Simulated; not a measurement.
# P3C2: from a guess to a relaxed structure, part 3 of 3

Aim: relax a trial structure of P3C2 and see where it ends.

DFT PBE, scalar-relativistic, plane waves, PAW.

## (6) Final relaxation

The end of the coarse run is made exact in the group found at a tolerance of 0.06 Å and reduced to its primitive cell.

File input.yaml:

```yaml
crystal:
  lattice:
    - [2.7901288678, 0.0, 0.0]
    - [0.0, 2.7901288678, 0.0]
    - [0.0, 0.0, 7.6226331588]
  atoms:
    - { symbol: P, position: [0.0, 0.5, 0.366125319] }
    - { symbol: P, position: [0.5, 0.0, 0.633874681] }
    - { symbol: P, position: [0.5, 0.5, 0.0] }
    - { symbol: C, position: [0.5, 0.0, 0.3844579828] }
    - { symbol: C, position: [0.0, 0.5, 0.6155420172] }
basis:
  ecutwfc: 420
kpoints:
  mp_grid: { grid: [14, 14, 6] }
hamiltonian:
  xc: pbe
scf:
  occupations: { method: gaussian, width: 0.1 }
output:
  forces: true
  stress: true
  eigenvalues: true
relax:
  adjacent_minimum: "off"
  f_tol: 0.01
  max_steps: 80
  cell: { stress_tol: 0.05 }
```

Launch:

```sh
$ dft run input.yaml --threads 1 --pin off --max-ram 2560MiB --backend cpu --events-out ev --progress --plain --runs-dir out
```

Log:

```text
Warning: RAYON_NUM_THREADS=1 ignored (pool sized by the plan → 1); use --threads N
Engine: dft, x86_64-unknown-linux-gnu
Pseudopotentials: kind: paw
Pseudopotential: P, paw, valence charge 5, recommended cutoff 420 eV (normal), P.paw
Pseudopotential: C, paw, valence charge 4, recommended cutoff 420 eV (normal), C.paw
Functional definition: PBE
  parameter kappa = 0.804
  parameter beta = 0.06672455060314922
  exchange = pbe_x(kappa = kappa, mu = beta*pi^2/3)
  correlation = pbe_c(beta = beta)
Crystal: 5 atoms, lattice volume = 59.341 Å³
Basis set: ecut = 420 eV, 1189 PW (Γ), exchange–correlation on 40×40×108 points (8 copies of the dense FFT grid, shifted against one another)
Bands: 17, of which v1, the nominal top of the filled ones, is band 12 counted from 1 (11 counted from 0)
Symmetry: 8 space group operations
Space group: P-4m2 (ITA 115), of the structure as read, at distance tolerance 3.9e-5 Å
k-points: 144 of 1176 (time reversal used)
Non-local potential: P, projectors of the file, l = 0: 2, l = 1: 2, l = 2: 2
Non-local potential: C, projectors of the file, l = 0: 2, l = 1: 2, l = 2: 1
PAW form: soft (Blöchl's): semilocal exchange-correlation on the pseudo side does not see the compensation charge
PAW one-centre angular grid: P, 110 points (default); XC on 64 Gauss nodes
PAW one-centre angular grid: C, 110 points (default); XC on 64 Gauss nodes
Initial density: superposition of atomic densities (neutral atoms: chi_scale 0, normalization atom), corrected by the library's trained network
Initial wavefunctions: pseudopotential atomic-orbital guess
Functional: x = pbe(κ = 0.804, μ = 0.2195149727645171), c = pbe(β = 0.06672455060314922)
SCF iter   1: F=—  HF=-2763.548965 eV  |F-HF|=—  |Δ(HF+E_count)|=         —  Δρ=1.50e-2  dr2=6.65e-1  ethr=1.77e-3  ⟨swp⟩=7.3  Hψ=16467  notcnv=0
preconditioner: auto → none  [metal: Δε(μ)=0.034 eV  Ē_g=10.825 eV  σ=0.100 eV  W_gap=0.19  n_scr=8 (ndim 8)  ℏωp=23.1 eV  f_vac=0.000  D(μ)=1.42/eV (n_scr^D=4)  sad-step TF]
SCF iter   2: F=—  HF=-2763.527701 eV  |F-HF|=—  |Δ(HF+E_count)|=   2.13e-2  Δρ=1.18e-2  dr2=5.42e-1  ethr=1.77e-3  ⟨swp⟩=1.0  Hψ=3600  notcnv=0
SCF iter   3: F=—  HF=-2763.458655 eV  |F-HF|=—  |Δ(HF+E_count)|=   6.90e-2  Δρ=2.91e-3  dr2=1.33e-2  ethr=1.77e-3  ⟨swp⟩=2.0  Hψ=2972  notcnv=0  defer=3
SCF iter   4: F=—  HF=-2763.458150 eV  |F-HF|=—  |Δ(HF+E_count)|=   5.05e-4  Δρ=1.39e-3  dr2=3.99e-3  ethr=5.77e-5  ⟨swp⟩=2.3  Hψ=4589  notcnv=0  defer=91
SCF iter   5: F=—  HF=-2763.457351 eV  |F-HF|=—  |Δ(HF+E_count)|=   7.99e-4  Δρ=4.43e-4  dr2=4.45e-5  ethr=1.74e-5  ⟨swp⟩=2.1  Hψ=3398  notcnv=0  defer=92
SCF iter   6: F=—  HF=-2763.457469 eV  |F-HF|=—  |Δ(HF+E_count)|=   1.18e-4  Δρ=5.80e-5  dr2=1.35e-6  ethr=1.94e-7  ⟨swp⟩=2.1  Hψ=3870  notcnv=0  defer=94
SCF iter   7: F=-2763.457471 eV  HF=-2763.457471 eV  |F-HF|=1.18e-8  |Δ(HF+E_count)|=   1.15e-6  Δρ=7.28e-6  dr2=3.09e-8  ethr=4.35e-10  ⟨swp⟩=9.8  Hψ=14432  notcnv=0
SCF 1 converged in 7 iterations: F = -2763.457471 eV  dr2 = 3.09e-8
relax step   1: F+E_penalty+E_count = -2763.45747065 eV  Δ(F+E_penalty+E_count) = +0.000e0 eV  max|allowed force component| = 3.224e-1 eV/Å  Δτ_max = 0.0000 Å  P = -0.174 GPa  Ω = 59.341 Å³  (7 SCF iters, dr2 threshold 1.00e-7 eV, accepted)
Crystal: 5 atoms, lattice volume = 58.643 Å³
Basis set: ecut = 420 eV, 1173 PW (Γ), exchange–correlation on 40×40×108 points (8 copies of the dense FFT grid, shifted against one another)
Initial density: handed on by an earlier stage of this run
Initial wavefunctions: those handed on with the density
iter 1 solved again at ethr=1.26e-5 eV; its pass at ethr=3.10e-3 eV (dr2=2.89e-3 eV) is discarded
SCF iter   1: F=—  HF=-2763.464363 eV  |F-HF|=—  |Δ(HF+E_count)|=         —  Δρ=1.52e-3  dr2=2.96e-3  ethr=1.26e-5  ⟨swp⟩=2.3  Hψ=16983  notcnv=0
preconditioner: auto → none  [metal: Δε(μ)=0.022 eV  Ē_g=10.759 eV  σ=0.100 eV  W_gap=0.12  n_scr=8 (ndim 8)  ℏωp=23.3 eV  f_vac=0.000  D(μ)=1.36/eV (n_scr^D=4)]
SCF iter   2: F=—  HF=-2763.463998 eV  |F-HF|=—  |Δ(HF+E_count)|=   3.65e-4  Δρ=5.93e-4  dr2=3.57e-4  ethr=1.26e-5  ⟨swp⟩=1.0  Hψ=2482  notcnv=0
SCF iter   3: F=—  HF=-2763.463990 eV  |F-HF|=—  |Δ(HF+E_count)|=   7.54e-6  Δρ=1.33e-4  dr2=1.09e-5  ethr=1.55e-6  ⟨swp⟩=1.6  Hψ=2808  notcnv=0
SCF iter   4: F=—  HF=-2763.463990 eV  |F-HF|=—  |Δ(HF+E_count)|=   4.18e-7  Δρ=5.78e-5  dr2=1.49e-6  ethr=4.72e-8  ⟨swp⟩=2.1  Hψ=3749  notcnv=0
iter 5 did not close the SCF: its close was put off for the readings that it lacked (scf_convergence_deferred on its scf_iter line)
SCF iter   5: F=-2763.463991 eV  HF=-2763.463991 eV  |F-HF|=4.08e-8  |Δ(HF+E_count)|=   4.63e-7  Δρ=1.60e-5  dr2=7.47e-8  ethr=6.48e-9  ⟨swp⟩=2.3  Hψ=3853  notcnv=0
SCF iter   6: F=-2763.463991 eV  HF=-2763.463991 eV  |F-HF|=1.32e-9  |Δ(HF+E_count)|=   5.79e-8  Δρ=2.67e-6  dr2=2.94e-9  ethr=3.25e-10  ⟨swp⟩=2.5  Hψ=9331  notcnv=0
the search or the solves at the SCF's close seem to have found levels that the self-consistency loop had missed (the run counts 1). By its estimate they hold under 1e-12 electrons; where the run keeps them, the occupations were computed again with them
SCF 2 converged in 6 iterations: F = -2763.463991 eV  dr2 = 2.94e-9
relax step   2: F+E_penalty+E_count = -2763.46399096 eV  Δ(F+E_penalty+E_count) = -6.520e-3 eV  max|allowed force component| = 2.177e-1 eV/Å  Δτ_max = 0.0169 Å  P = +0.195 GPa  Ω = 58.643 Å³  energy of the carried Pulay correction = +8.456e-4 eV  (6 SCF iters, dr2 threshold 5.00e-7 eV, accepted)
Crystal: 5 atoms, lattice volume = 58.473 Å³
iter 1 solved again at ethr=1.75e-6 eV; its pass at ethr=3.10e-3 eV (dr2=4.02e-4 eV) is discarded
SCF iter   1: F=—  HF=-2763.467182 eV  |F-HF|=—  |Δ(HF+E_count)|=         —  Δρ=1.10e-3  dr2=4.92e-4  ethr=1.75e-6  ⟨swp⟩=3.1  Hψ=17031  notcnv=0
preconditioner: auto → none  [metal: Δε(μ)=0.059 eV  Ē_g=10.742 eV  σ=0.100 eV  W_gap=0.30  n_scr=8 (ndim 8)  ℏωp=23.3 eV  f_vac=0.000  D(μ)=1.30/eV (n_scr^D=4)]
SCF iter   2: F=—  HF=-2763.467075 eV  |F-HF|=—  |Δ(HF+E_count)|=   1.07e-4  Δρ=4.51e-4  dr2=8.71e-5  ethr=1.75e-6  ⟨swp⟩=2.7  Hψ=4058  notcnv=0
SCF iter   3: F=—  HF=-2763.467070 eV  |F-HF|=—  |Δ(HF+E_count)|=   4.59e-6  Δρ=1.35e-4  dr2=1.77e-5  ethr=3.78e-7  ⟨swp⟩=2.7  Hψ=4227  notcnv=0
iter 4 did not close the SCF: its close was put off for the readings that it lacked (scf_convergence_deferred on its scf_iter line)
SCF iter   4: F=-2763.467067 eV  HF=-2763.467067 eV  |F-HF|=8.76e-8  |Δ(HF+E_count)|=   3.28e-6  Δρ=3.96e-5  dr2=3.91e-7  ethr=7.68e-8  ⟨swp⟩=2.2  Hψ=3565  notcnv=0
iter 5 did not close the SCF: its close was put off for the readings that it lacked (scf_convergence_deferred on its scf_iter line)
SCF iter   5: F=-2763.467067 eV  HF=-2763.467067 eV  |F-HF|=1.64e-10  |Δ(HF+E_count)|=   1.91e-7  Δρ=2.37e-6  dr2=2.02e-9  ethr=1.70e-9  ⟨swp⟩=2.6  Hψ=4154  notcnv=0
SCF iter   6: F=-2763.467067 eV  HF=-2763.467067 eV  |F-HF|=2.41e-11  |Δ(HF+E_count)|=  8.49e-10  Δρ=3.04e-7  dr2=6.57e-11  ethr=8.80e-12  ⟨swp⟩=1.1  Hψ=7542  notcnv=0
SCF 3 converged in 6 iterations: F = -2763.467067 eV  dr2 = 6.57e-11
relax step   3: F+E_penalty+E_count = -2763.46706713 eV  Δ(F+E_penalty+E_count) = -3.076e-3 eV  max|allowed force component| = 3.606e-2 eV/Å  Δτ_max = 0.0122 Å  P = -0.017 GPa  Ω = 58.473 Å³  energy of the carried Pulay correction = +1.053e-3 eV  (6 SCF iters, dr2 threshold 5.00e-7 eV, accepted)
Crystal: 5 atoms, lattice volume = 58.378 Å³
Basis set: ecut = 420 eV, 1165 PW (Γ), exchange–correlation on 40×40×108 points (8 copies of the dense FFT grid, shifted against one another)
iter 1 solved again at ethr=4.41e-7 eV; its pass at ethr=3.10e-3 eV (dr2=1.01e-4 eV) is discarded
SCF iter   1: F=—  HF=-2763.467398 eV  |F-HF|=—  |Δ(HF+E_count)|=         —  Δρ=3.93e-4  dr2=9.04e-5  ethr=4.41e-7  ⟨swp⟩=2.4  Hψ=16134  notcnv=0
preconditioner: auto → none  [metal: Δε(μ)=0.062 eV  Ē_g=10.744 eV  σ=0.100 eV  W_gap=0.31  n_scr=8 (ndim 8)  ℏωp=23.3 eV  f_vac=0.000  D(μ)=1.30/eV (n_scr^D=4)]
SCF iter   2: F=—  HF=-2763.467380 eV  |F-HF|=—  |Δ(HF+E_count)|=   1.81e-5  Δρ=1.40e-4  dr2=1.74e-5  ethr=3.93e-7  ⟨swp⟩=2.1  Hψ=3664  notcnv=0
SCF iter   3: F=—  HF=-2763.467378 eV  |F-HF|=—  |Δ(HF+E_count)|=   1.34e-6  Δρ=7.10e-5  dr2=1.39e-6  ethr=7.58e-8  ⟨swp⟩=2.5  Hψ=3663  notcnv=0
SCF iter   4: F=—  HF=-2763.467379 eV  |F-HF|=—  |Δ(HF+E_count)|=   2.63e-7  Δρ=2.75e-5  dr2=1.98e-7  ethr=6.02e-9  ⟨swp⟩=1.8  Hψ=3491  notcnv=0
iter 5 did not close the SCF: its close was put off for the readings that it lacked (scf_convergence_deferred on its scf_iter line)
SCF iter   5: F=-2763.467379 eV  HF=-2763.467379 eV  |F-HF|=6.95e-10  |Δ(HF+E_count)|=   6.37e-8  Δρ=5.22e-6  dr2=7.75e-9  ethr=8.59e-10  ⟨swp⟩=2.6  Hψ=4075  notcnv=0
SCF iter   6: F=-2763.467379 eV  HF=-2763.467379 eV  |F-HF|=5.32e-11  |Δ(HF+E_count)|=   2.70e-9  Δρ=4.92e-7  dr2=5.78e-11  ethr=3.37e-11  ⟨swp⟩=1.5  Hψ=7500  notcnv=0
SCF 4 converged in 6 iterations: F = -2763.467379 eV  dr2 = 5.78e-11
relax step   4: F+E_penalty+E_count = -2763.46737868 eV  Δ(F+E_penalty+E_count) = -3.116e-4 eV  max|allowed force component| = 2.686e-3 eV/Å  Δτ_max = 0.0038 Å  P = -0.029 GPa  Ω = 58.378 Å³  energy of the carried Pulay correction = +1.169e-3 eV  (6 SCF iters, dr2 threshold 1.58e-7 eV, accepted)
Crystal: 5 atoms, lattice volume = 58.392 Å³
iter 1 solved again at ethr=1.07e-8 eV; its pass at ethr=3.10e-3 eV (dr2=2.46e-6 eV) is discarded
SCF iter   1: F=—  HF=-2763.467364 eV  |F-HF|=—  |Δ(HF+E_count)|=         —  Δρ=6.26e-5  dr2=2.25e-6  ethr=1.07e-8  ⟨swp⟩=2.9  Hψ=16245  notcnv=0
preconditioner: auto → none  [metal: Δε(μ)=0.060 eV  Ē_g=10.745 eV  σ=0.100 eV  W_gap=0.31  n_scr=8 (ndim 8)  ℏωp=23.3 eV  f_vac=0.000  D(μ)=1.30/eV (n_scr^D=4)]
SCF iter   2: F=—  HF=-2763.467368 eV  |F-HF|=—  |Δ(HF+E_count)|=   4.01e-6  Δρ=2.49e-5  dr2=3.84e-7  ethr=9.78e-9  ⟨swp⟩=2.6  Hψ=3801  notcnv=0
SCF iter   3: F=—  HF=-2763.467368 eV  |F-HF|=—  |Δ(HF+E_count)|=   1.13e-9  Δρ=9.42e-6  dr2=5.22e-8  ethr=1.67e-9  ⟨swp⟩=2.6  Hψ=3988  notcnv=0
iter 4 did not close the SCF: its close was put off for the readings that it lacked (scf_convergence_deferred on its scf_iter line)
SCF iter   4: F=-2763.467368 eV  HF=-2763.467368 eV  |F-HF|=1.16e-9  |Δ(HF+E_count)|=   2.75e-9  Δρ=2.76e-6  dr2=1.92e-9  ethr=2.27e-10  ⟨swp⟩=2.1  Hψ=3542  notcnv=0
iter 5 did not close the SCF: its close was put off for the readings that it lacked (scf_convergence_deferred on its scf_iter line)
SCF iter   5: F=-2763.467368 eV  HF=-2763.467368 eV  |F-HF|=5.46e-12  |Δ(HF+E_count)|=   1.62e-9  Δρ=2.18e-7  dr2=2.15e-11  ethr=8.33e-12  ⟨swp⟩=2.3  Hψ=3941  notcnv=0
SCF iter   6: F=-2763.467368 eV  HF=-2763.467368 eV  |F-HF|=0.00e0  |Δ(HF+E_count)|=  1.55e-11  Δρ=3.74e-8  dr2=5.01e-13  ethr=1.00e-12  ⟨swp⟩=1.8  Hψ=6313  notcnv=0
SCF 5 converged in 6 iterations: F = -2763.467368 eV  dr2 = 5.01e-13
relax step   5: F+E_penalty+E_count = -2763.46736787 eV  Δ(F+E_penalty+E_count) = +1.082e-5 eV  max|allowed force component| = 7.422e-4 eV/Å  Δτ_max = 0.0006 Å  P = -0.007 GPa  Ω = 58.392 Å³  energy of the carried Pulay correction = +1.152e-3 eV  (6 SCF iters, dr2 threshold 7.81e-9 eV, accepted)
Initial wavefunctions: pseudopotential atomic-orbital guess (no wavefunctions were taken with the density)
iter 1 solved again at ethr=1.55e-6 eV; its pass at ethr=3.10e-3 eV (dr2=3.58e-4 eV) is discarded
SCF iter   1: F=—  HF=-2763.466290 eV  |F-HF|=—  |Δ(HF+E_count)|=         —  Δρ=5.55e-5  dr2=3.32e-7  ethr=1.55e-6  ⟨swp⟩=3.0  Hψ=22109  notcnv=0
eigensolver tolerance schedule: the retry pair's looser diagonalisation over-reported the residual by 1076.74 of it (diagonalisation noise at 1.17 of the residual, at the tolerance the schedule requests for it); recorded, not acted on — ethr = c·dr2/N_el stays at c = 1.0e-1
preconditioner: auto → none  [metal: Δε(μ)=0.061 eV  Ē_g=10.745 eV  σ=0.100 eV  W_gap=0.31  n_scr=8 (ndim 8)  ℏωp=23.3 eV  f_vac=0.000  D(μ)=1.30/eV (n_scr^D=4)]
SCF iter   2: F=—  HF=-2763.466295 eV  |F-HF|=—  |Δ(HF+E_count)|=   4.61e-6  Δρ=2.71e-5  dr2=5.20e-8  ethr=1.44e-9  ⟨swp⟩=2.6  Hψ=4477  notcnv=0
SCF iter   3: F=—  HF=-2763.466295 eV  |F-HF|=—  |Δ(HF+E_count)|=   1.85e-7  Δρ=5.58e-6  dr2=5.66e-9  ethr=2.26e-10  ⟨swp⟩=2.3  Hψ=4120  notcnv=0
SCF iter   4: F=—  HF=-2763.466295 eV  |F-HF|=—  |Δ(HF+E_count)|=   7.50e-9  Δρ=1.09e-6  dr2=1.35e-9  ethr=2.46e-11  ⟨swp⟩=2.2  Hψ=3863  notcnv=0
iter 5 did not close the SCF: its close was put off for the readings that it lacked (scf_convergence_deferred on its scf_iter line)
SCF iter   5: F=-2763.466295 eV  HF=-2763.466295 eV  |F-HF|=7.73e-12  |Δ(HF+E_count)|=  1.38e-10  Δρ=2.77e-7  dr2=2.16e-11  ethr=5.87e-12  ⟨swp⟩=2.4  Hψ=3708  notcnv=0
SCF iter   6: F=-2763.466295 eV  HF=-2763.466295 eV  |F-HF|=9.09e-13  |Δ(HF+E_count)|=  1.96e-11  Δρ=4.11e-8  dr2=2.33e-13  ethr=1.00e-12  ⟨swp⟩=3.2  Hψ=9320  notcnv=0
SCF 6 converged in 6 iterations: F = -2763.466295 eV  dr2 = 2.33e-13
relax step   6: F+E_penalty+E_count = -2763.46629470 eV  Δ(F+E_penalty+E_count) = +1.073e-3 eV  max|allowed force component| = 1.136e-3 eV/Å  Δτ_max = 0.0000 Å  P = -0.038 GPa  Ω = 58.392 Å³  stress off target by 4.11e-2 GPa  SCF on the basis re-selected at this cell (its energy is not comparable with the rows above)  (6 SCF iters)
basis re-selected at this cell: Δ(F+E_penalty+E_count) = +1.073e-3 eV, ΔP = -0.031 GPa vs the last step (what re-selecting the basis moved, of the pressure what is left beyond the Pulay correction that the steps carried, after the strain that the cell walked since its last selection, with what the two solves' SCF thresholds leave and, on support functions, any second-order correction that the steps lacked; it is no measure of the basis error at this ecutwfc). This SCF's stress stands 4.11e-2 GPa from its target on what of the cell is left free (relax.cell.stress_tol is 5.00e-2 GPa) and its largest allowed force component is 1.14e-3 eV/Å (relax.f_tol is 1.00e-2 eV/Å): within both
SCF converged after 6 iterations
Free energy (F): -2763.466295 eV
Harris-Foulkes:  -2763.466295 eV  (|F-HF|=9.09e-13)
Internal energy: -2763.459817 eV  (E = F + TS)
E sigma→0 (E₀):  -2763.463056 eV
Entropy (-TS):   -0.006478 eV (-1.296 meV/atom)
Fermi energy:    10.300557 eV
--- Per-component energies (eV) ---
  E_band       = 72.651888
  E_kinetic    = 395.999280
  E_local      = -623.674259  (includes V_loc(G=0)·N_el)
  E_nonlocal   = 151.904546
  E_hartree    = 243.719064
  E_xc         = -282.737593
  E_vxc        = -304.745513  (∫ρ·V_xc dr)
  E_paw        = -1904.876072  (= ΣΔE_a)
  E_vpaw       = -34.270315  (= ΣTr[D̂ρ^β])
  E_aug_tail   = 0.000022  (compensation charges beyond the density's cutoff)
  E_ewald      = -743.794806
  E_smearing   = -0.006478  (= −TS)
  E_closure    = -0.000000  (closes the sum)
  Σ components = -2763.466295   (vs F -2763.466295, Δ=0.00e0)
--- Forces (eV/Å), atoms counted from 1 ---
  atom   1  P      0.00000000     0.00000000     0.00011798
  atom   2  P      0.00000000     0.00000000    -0.00011798
  atom   3  P     -0.00000000    -0.00000000    -0.00000000
  atom   4  C     -0.00000000    -0.00000000    -0.00113615
  atom   5  C     -0.00000000    -0.00000000     0.00113615
  max |Σ_I F_I| component: 1.45e-16 eV/Å
--- Stress (GPa, compression-positive) ---
       -0.041132      -0.000000      -0.000000
       -0.000000      -0.041132       0.000000
       -0.000000       0.000000      -0.030263
  P = ⅓ Tr σ = -0.0375 GPa (-0.375 kbar)
--- Band table (eV; the first three rows and the last of 144) ---
  k-point 0: bands = ["-9.3353", "-5.1741", "-1.9247", "2.6530", "5.3046", "5.3046", "5.4176", "7.1082", "8.1381", "8.1381", "11.9245", "13.5465", "13.7510", "13.9517", "14.2207", "14.2207", "16.6638"]
  k-point 1: bands = ["-9.3336", "-5.2019", "-1.8110", "2.3139", "5.3051", "5.3051", "5.6882", "7.3190", "8.1358", "8.1358", "11.8088", "13.2370", "13.6013", "13.9648", "14.2363", "14.2363", "16.5757"]
  k-point 2: bands = ["-9.3301", "-5.2550", "-1.5580", "1.7330", "5.3061", "5.3061", "6.0064", "7.9930", "8.1309", "8.1309", "11.2690", "12.6071", "13.5975", "14.0188", "14.2679", "14.2679", "16.4805"]
  k-point 143: bands = ["-1.7006", "-1.7006", "-0.2618", "-0.2404", "2.5254", "2.9204", "3.1602", "3.1602", "4.2403", "7.5542", "7.5542", "8.1960", "8.1960", "10.6203", "14.0756", "14.6563", "16.5067"]
--- Relaxed structure (5 steps of the walk, 5 accepted, 1 SCFs on fresh bases) ---
  F+E_penalty+E_count = -2763.46629470 eV   max|allowed force component| = 1.136e-3 eV/Å   (the final SCF, on the basis selected at the relaxed cell)
  cell:  # Å, volume = 58.3922 Å³
    - [2.7825737739584517, 1.2054659645935695e-33, 1.944978316087778e-19]
    - [1.2054659645935695e-33, 2.7825737739584517, -2.7553507762138732e-33]
    - [5.313681520756346e-19, -7.52761939897563e-33, 7.541567045510707]
  atoms:
    - { symbol: P, position: [2.9255645683969765e-19, 0.49999999999999994, 0.36226717270054704] }
    - { symbol: P, position: [0.49999999999999994, 3.975929788654359e-33, 0.6377328272994528] }
    - { symbol: P, position: [0.49999999999999994, 0.49999999999999994, -7.111729961933729e-21] }
    - { symbol: C, position: [0.49999999999999994, -2.8576995355953193e-33, 0.38281291662937156] }
    - { symbol: C, position: [-1.2474247806883175e-19, 0.49999999999999994, 0.6171870833706282] }
```

It took 3.5 min on 1 thread of Intel Xeon at 2.50GHz (Skylake/Cascade Lake), shared host; peak memory 0.48 GiB.

The steps of the relaxation:

| step | E - E(step 1) (eV/cell) | largest force component (eV/Å) | pressure (GPa) | volume (Å³) |
| --- | --- | --- | --- | --- |
| 1 | 0.0000 | 0.3224 | -0.17 | 59.34 |
| 2 | -0.0065 | 0.2177 | 0.19 | 58.64 |
| 3 | -0.0096 | 0.0361 | -0.02 | 58.47 |
| 4 | -0.0099 | 0.0027 | -0.03 | 58.38 |
| 5 | -0.0099 | 0.0007 | -0.01 | 58.39 |
| 6 | -0.0088 | 0.0011 | -0.04 | 58.39 |

Step 1 is the start. Step 6 repeats the geometry before it on a plane-wave basis chosen anew for that cell, so its energy need not be comparable with the rows above.

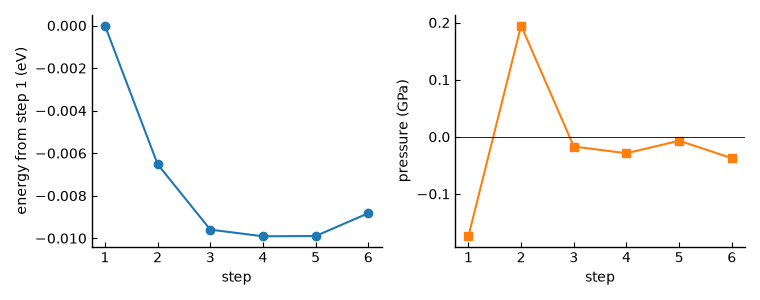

Energy and pressure along the relaxation.

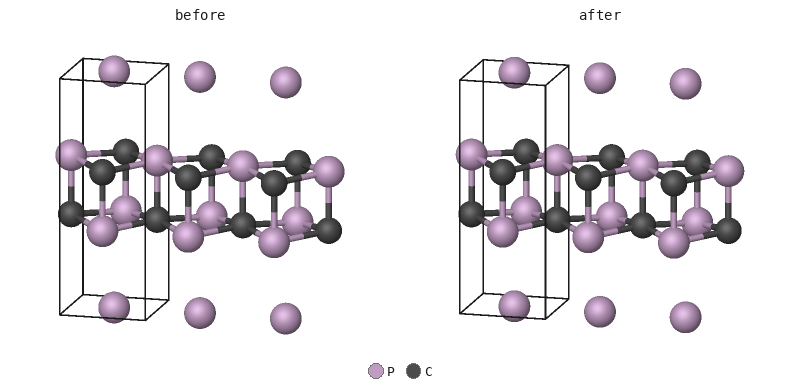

The structure before (left) and after (right) the relaxation, drawn at the same scale.

|  | before | after | change |
| --- | --- | --- | --- |
| a (Å) | 2.790 | 2.783 | -0.3 % |
| b (Å) | 2.790 | 2.783 | -0.3 % |
| c (Å) | 7.623 | 7.542 | -1.1 % |
| volume (Å³/atom) | 11.87 | 11.68 | -1.6 % |
| shortest distance (Å) | 1.901 | 1.922 | +1.1 % |
| space group (0.01 Å) | P-4m2 | P-4m2 | same |

Forces and stress were held to the start's 8 operations: a distortion of lower symmetry was not tested.

## (7) Results

This closing draws on all 3 parts. Changes of volume or cell count from the first structure of part 1.

```
                              quantity                                                                      value
symmetry at the end (tolerance 0.05 Å)                                                space group P-4m2 (No. 115)
                     conventional cell  a = 2.783 Å, b = 2.783 Å, c = 7.542 Å, α = 90.00°, β = 90.00°, γ = 90.00°
                                volume                                                              11.68 Å³/atom
     energy over the elements, black P                                                              +1.09 eV/atom
                       gap on the mesh                                                               none (metal)
```

**Reading.** The space group P-4m2 (No. 115) is kept, and the volume per atom shrinks by 26.0 % from the first guess. With a positive formation energy it can't be a ground state. No finished test with a distortion of lower symmetry is shown, so the end may be a saddle point. Other magnetic orders were not searched.
